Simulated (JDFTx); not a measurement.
## Cl: band-structure run

System: Cl (Cmce, 4 atoms in the cell).
Method: Kohn-Sham DFT of a periodic cell, PBEsol, PseudoDojo-SR-PBEsol-0.4.1-standard, no spin polarisation (JDFTx 1.7.0 (patched build)).

The structure derives from an entry of the Crystallography Open Database.

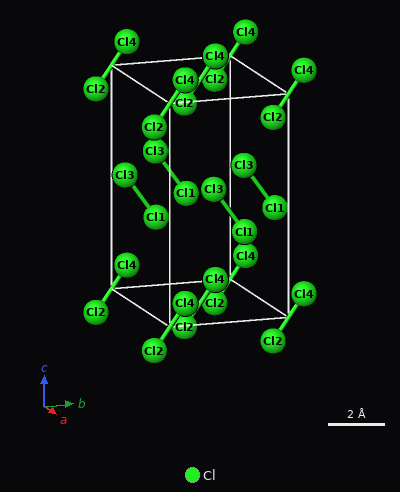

The structure (ball-and-stick view of the cell 2 times as large as that of the calculation, set on its symmetry axes, seen slightly off an axis; atoms are numbered from 1 in the order of the input).

The input:
```
lattice \
    5.9431886619     5.9431886619     0.0000000000 \
   -4.2518837804     4.2518837804     0.0000000000 \
    0.0000000000     0.0000000000    15.5146514832
coords-type Lattice
ion Cl     0.3700000000     0.6300000000     0.4000000000 1
ion Cl     0.1300000000     0.8700000000     0.9000000000 1
ion Cl     0.6300000000     0.3700000000     0.6000000000 1
ion Cl     0.8700000000     0.1300000000     0.1000000000 1

ion-species pseudo/Cl.upf
elec-cutoff 29 232
elec-ex-corr gga-PBEsol
elec-smearing Fermi 0.0018374661
elec-n-bands 21
electronic-minimize nIterations 30 energyDiffThreshold 1e-06
davidson-band-ratio 1.3
forces-output-coords Cartesian
include path.kpoints
symmetries none
fix-electron-density run.$VAR

dump-name bands.$VAR
dump End Ecomponents EigStats BandEigs Kpoints Forces
```

File path.kpoints:
```
kpoint +0.0000000000 +0.0000000000 +0.0000000000 0.020000000000
kpoint +0.0629928184 -0.0629928184 +0.0000000000 0.020000000000
kpoint +0.1259856368 -0.1259856368 +0.0000000000 0.020000000000
kpoint +0.1889784552 -0.1889784552 +0.0000000000 0.020000000000
kpoint +0.2519712736 -0.2519712736 +0.0000000000 0.020000000000
kpoint +0.3149640920 -0.3149640920 +0.0000000000 0.020000000000
kpoint +0.3779569104 -0.3779569104 +0.0000000000 0.020000000000
kpoint +0.2519712736 -0.4186379403 +0.0000000000 0.020000000000
kpoint +0.1259856368 -0.4593189701 +0.0000000000 0.020000000000
kpoint +0.0000000000 -0.5000000000 +0.0000000000 0.020000000000
kpoint +0.0000000000 -0.5000000000 -0.2500000000 0.020000000000
kpoint +0.0000000000 -0.5000000000 -0.5000000000 0.020000000000
kpoint +0.1259856368 -0.4593189701 -0.5000000000 0.020000000000
kpoint +0.2519712736 -0.4186379403 -0.5000000000 0.020000000000
kpoint +0.3779569104 -0.3779569104 -0.5000000000 0.020000000000
kpoint +0.3239630661 -0.3239630661 -0.5000000000 0.020000000000
kpoint +0.2699692217 -0.2699692217 -0.5000000000 0.020000000000
kpoint +0.2159753774 -0.2159753774 -0.5000000000 0.020000000000
kpoint +0.1619815330 -0.1619815330 -0.5000000000 0.020000000000
kpoint +0.1079876887 -0.1079876887 -0.5000000000 0.020000000000
kpoint +0.0539938443 -0.0539938443 -0.5000000000 0.020000000000
kpoint +0.0000000000 +0.0000000000 -0.5000000000 0.020000000000
kpoint +0.0000000000 +0.0000000000 -0.2500000000 0.020000000000
kpoint +0.0000000000 +0.0000000000 +0.0000000000 0.020000000000
kpoint -0.0714285714 -0.0714285714 +0.0000000000 0.020000000000
kpoint -0.1428571429 -0.1428571429 +0.0000000000 0.020000000000
kpoint -0.2142857143 -0.2142857143 +0.0000000000 0.020000000000
kpoint -0.2857142857 -0.2857142857 +0.0000000000 0.020000000000
kpoint -0.3571428571 -0.3571428571 +0.0000000000 0.020000000000
kpoint -0.4285714286 -0.4285714286 +0.0000000000 0.020000000000
kpoint -0.5000000000 -0.5000000000 +0.0000000000 0.020000000000
kpoint -0.4389784552 -0.5610215448 +0.0000000000 0.020000000000
kpoint -0.3779569104 -0.6220430896 +0.0000000000 0.020000000000
kpoint -0.3779569104 -0.6220430896 -0.2500000000 0.020000000000
kpoint -0.3779569104 -0.6220430896 -0.5000000000 0.020000000000
kpoint -0.4389784552 -0.5610215448 -0.5000000000 0.020000000000
kpoint -0.5000000000 -0.5000000000 -0.5000000000 0.020000000000
kpoint -0.5000000000 -0.5000000000 -0.3333333333 0.020000000000
kpoint -0.5000000000 -0.5000000000 -0.1666666667 0.020000000000
kpoint -0.5000000000 -0.5000000000 +0.0000000000 0.020000000000
kpoint +0.0000000000 +0.0000000000 -0.5000000000 0.020000000000
kpoint -0.0555555556 -0.0555555556 -0.5000000000 0.020000000000
kpoint -0.1111111111 -0.1111111111 -0.5000000000 0.020000000000
kpoint -0.1666666667 -0.1666666667 -0.5000000000 0.020000000000
kpoint -0.2222222222 -0.2222222222 -0.5000000000 0.020000000000
kpoint -0.2777777778 -0.2777777778 -0.5000000000 0.020000000000
kpoint -0.3333333333 -0.3333333333 -0.5000000000 0.020000000000
kpoint -0.3888888889 -0.3888888889 -0.5000000000 0.020000000000
kpoint -0.4444444444 -0.4444444444 -0.5000000000 0.020000000000
kpoint -0.5000000000 -0.5000000000 -0.5000000000 0.020000000000
```

Command:
```bash
jdftx -c 1 -i bands.in -o bands.out
```

The program's output:
```
*************** JDFTx 1.7.0 (patched build) ***************

Input parsed successfully to the following command list (including defaults):
[... the input with its defaults ...]

---------- Initializing the Grid ----------
R =
[      5.94319      5.94319            0  ]
[     -4.25188      4.25188            0  ]
[            0            0      15.5147  ]
unit cell volume = 784.103
G =
[   0.528604  -0.738871          0  ]
[   0.528604   0.738871         -0  ]
[         -0          0   0.404984  ]
Minimum fftbox size, Smin = [  52  52  108  ]
Chosen fftbox size, S = [  54  54  108  ]

---------- Initializing tighter grid for wavefunction operations ----------
R =
[      5.94319      5.94319            0  ]
[     -4.25188      4.25188            0  ]
[            0            0      15.5147  ]
unit cell volume = 784.103
G =
[   0.528604  -0.738871          0  ]
[   0.528604   0.738871         -0  ]
[         -0          0   0.404984  ]
Minimum fftbox size, Smin = [  36  36  76  ]
Chosen fftbox size, S = [  36  36  80  ]

---------- Exchange Correlation functional ----------
Initalized PBEsol GGA exchange.
Initalized PBEsol GGA correlation.

---------- Setting up pseudopotentials ----------
Width of ionic core gaussian charges (only for fluid interactions / plotting) set to 0

Reading pseudopotential file 'pseudo/Cl.upf':
  'Cl' pseudopotential, 'PBESOL' functional
  Generated using ONCVPSP code by D. R. Hamann
  7 valence electrons, 2 orbitals, 6 projectors, 1001 radial grid points, with lMax = 2
    3S    l: 0   occupation:  2.0   eigenvalue: -0.757712
    3P    l: 1   occupation:  5.0   eigenvalue: -0.314633
  Core radius for overlap checks: 1.71 bohrs.

Initialized 1 species with 4 total atoms.

Folded 50 k-points by 1x1x1 to 50 k-points.

---------- Setting up k-points, bands, fillings ----------
No reducable k-points.
Computing the number of bands and number of electrons
Calculating initial fillings.
nElectrons:  28.000000   nBands: 21   nStates: 50

----- Setting up reduced wavefunction bases (one per k-point) -----
average nbasis = 5853.840 , ideal nbasis = 5848.762

---------- Setting up ewald sum ----------
Optimum gaussian width for ewald sums = 2.919831 bohr.
Real space sum over 1183 unit cells with max indices [  6  6  3  ]
Reciprocal space sum over 2541 terms with max indices [  5  5  10  ]

---------- Allocating electronic variables ----------
Reading n from file 'run.n' ... done
Initializing wave functions:  linear combination of atomic orbitals
Note: number of bands (21) exceeds available atomic orbitals (16)

----------- Band structure minimization -------------
Minimization will be done independently for each quantum number.

---- Minimization of quantum number:     0  [ +0.0000000 +0.0000000 +0.0000000 ]  0.040000000 ----
BandDavidson: Iter:   0  Eband: +0.035090337297605
BandDavidson: Iter:   1  Eband: -0.015865098295241  dEband: -5.095544e-02
BandDavidson: Iter:   2  Eband: -0.027284427357920  dEband: -1.141933e-02
BandDavidson: Iter:   3  Eband: -0.030159342190592  dEband: -2.874915e-03
[... 998 lines of inner loops ...]
BandDavidson: Iter:  14  Eband: -0.031662124419322  dEband: -1.245098e-06
BandDavidson: Iter:  15  Eband: -0.031662874157932  dEband: -7.497386e-07
BandDavidson: Converged (dEband<1.000000e-06)
	FillingsUpdate:  mu: +0.060240417  nElectrons: 28.000000

Dumping 'bands.eigStats' ...
	eMin: -0.595470 at state 0 ( [ +0.000000 +0.000000 +0.000000 ] spin 0 )
	HOMO: +0.015529 at state 39 ( [ +0.500000 +0.500000 +0.000000 ] spin 0 )
	mu  : +0.060240
	LUMO: +0.103218 at state 1 ( [ +0.062993 -0.062993 +0.000000 ] spin 0 )
	eMax: +0.412931 at state 7 ( [ +0.251971 -0.418638 +0.000000 ] spin 0 )
	HOMO-LUMO gap: +0.087689
	Optical gap  : +0.089827 at state 1 ( [ +0.062993 -0.062993 +0.000000 ] spin 0 )
Done!
```

Summary:

```csv
quantity,value
outcome,converged
space group (tolerance 0.01 Å),Cmce (64)
electrons treated,28
gap on the band path,2.39 eV
hardware,"1 thread of Arm Neoverse V2, 24 GiB of memory available, shared host"
wall time,83 s
peak memory,0.17 GiB
```
